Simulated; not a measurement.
System: FeSb2 (Seinajokite), space group Pnn2.

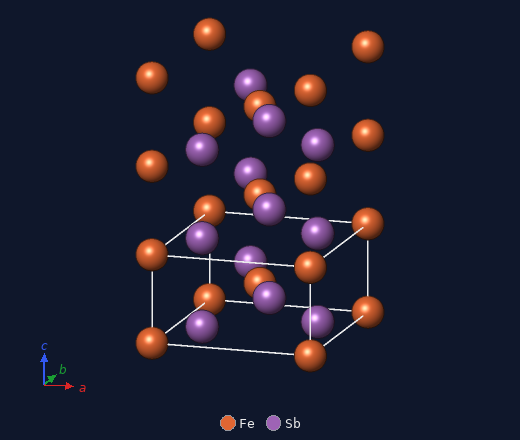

The structure (iron orange, antimony purple). 1×1×3 cells are drawn. Some periodic images of atoms are drawn too.

```yaml
crystal:
  lattice:
    - [5.83280, 0.00000, 0.00000]
    - [0.00000, 6.53760, 0.00000]
    - [0.00000, 0.00000, 3.19730]
  atoms:
    - { symbol: Fe, position: [0.00000, 0.00000, 0.00000] }
    - { symbol: Fe, position: [0.50000, 0.50000, 0.50000] }
    - { symbol: Sb, position: [0.18790, 0.35500, 0.03800] }
    - { symbol: Sb, position: [0.81210, 0.64500, 0.03800] }
    - { symbol: Sb, position: [0.31210, 0.85500, 0.53800] }
    - { symbol: Sb, position: [0.68790, 0.14500, 0.53800] }
```

Method: LDA; plane-wave spin-polarised DFT, collinear, default PAW files, self-consistent single point. Settings: cutoff 420 eV, 8×8×14 k-mesh, Fermi-Dirac occupations, smearing width 0.1 eV, initial order antiferro +-, supercell matrix ([1, 0, 0], [0, 1, 0], [0, 0, 1]), start orbitals atoms, PAW set soft 2, starting moments 2.8 -2.8 0 0 0 0 μB. Functional: LDA. The cell is a database entry; whether it is the phase that this substance takes at low temperature was not checked, so the results belong to this structure alone.

**Question.** What does the calculation give for the site moment?

Opposed moments of equal size cancel, so the cell has no net moment. Symmetry leaves 2 kinds of site among the 6 atoms, and equivalent atoms carry values of equal size. Of the site moment by atom, the largest in size is -0.689 μB, on Fe2.

Site moment by atom:

```csv
atom,site moment (μB)
Fe1,0.689
Fe2,-0.689
Sb3,0.006
Sb4,0.006
Sb5,-0.006
Sb6,-0.006
```

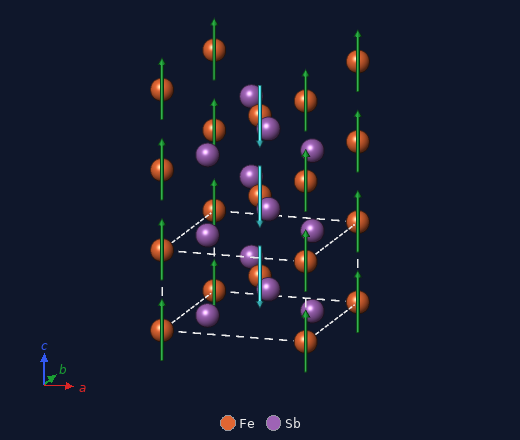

Site moment as arrows, the longest 0.689 μB. Up and down stand for the sign. Arrows give size and sign along the axis of quantisation, drawn up and down the page. The two directions have two colours. 1×1×3 cells are drawn.

Cost of the run (SCF, LDA, spin-polarised, FeSb2, 6 atoms, k-mesh 8×8×14, cutoff 420 eV): 3.4 min of wall time on 4 threads of Arm Neoverse V2, shared host.

[Logs and program files are shortened in this print: banners, set-up blocks, solver, clock and traceback lines can be left out without a mark of their own.]

[Logs are printed without paths, hosts, clocks, repeated set-up lines and the standing remarks that a program may print on its own settings, such as how far it seeks lower states.]

[Hosts, paths, dates, database ids (printed as entryN), source tags and the programs' standing remarks are cut or masked in the printed files.]

[Where a cell is said to come from a database of computed structures, the database is the Materials Project.]
